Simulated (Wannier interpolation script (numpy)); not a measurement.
# HfRu: orbital against spin Hall effect

HfRu (space group Pm3̄m, No. 221); a = 3.233 Å. The run is a PBE calculation with spin–orbit coupling in the unnamed code; Wannier functions (4 × 4 × 4 k-points) carry it to the 76 × 76 × 76 points of the sum, with Fermi occupations at 300 K. Both curves are the component with angular momentum along z, current along x and field along y. The orbital current counts angular momentum about the atoms, in d and f shells and in the p shells of p-block atoms. Counting the metals' outer p shells too can change it greatly.

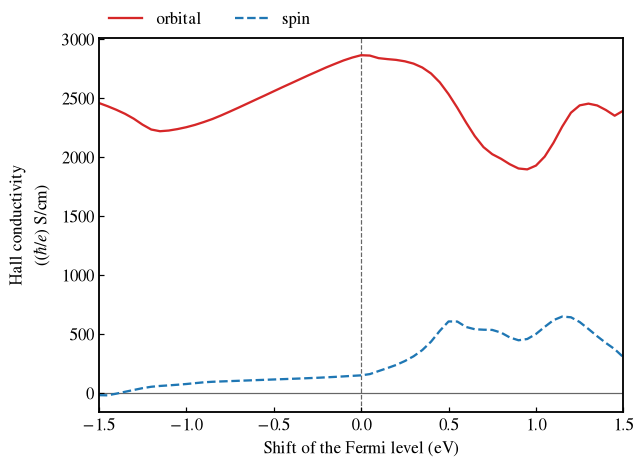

At the Fermi level the orbital Hall conductivity is 2860 (ħ/e) S/cm and the spin Hall conductivity 150 (ħ/e) S/cm. The orbital part is about 19 times as large and has the same sign. Over the range shown the spin curve changes sign at about −1.40 eV and the orbital one doesn't. Shifting the Fermi level leaves the bands as they are, which real doping does only roughly. Impurity scattering (skew scattering, side jump) isn't included.

The run (Wannier interpolation script, sums over meshes up to 76×76×76, PBE, spin-orbit, HfRu, 2 atoms, k-mesh 4×4×4, cutoff 910 eV) took 49 s on 2 threads of Arm Neoverse V2, shared host. The earlier runs whose files it reads are not counted.
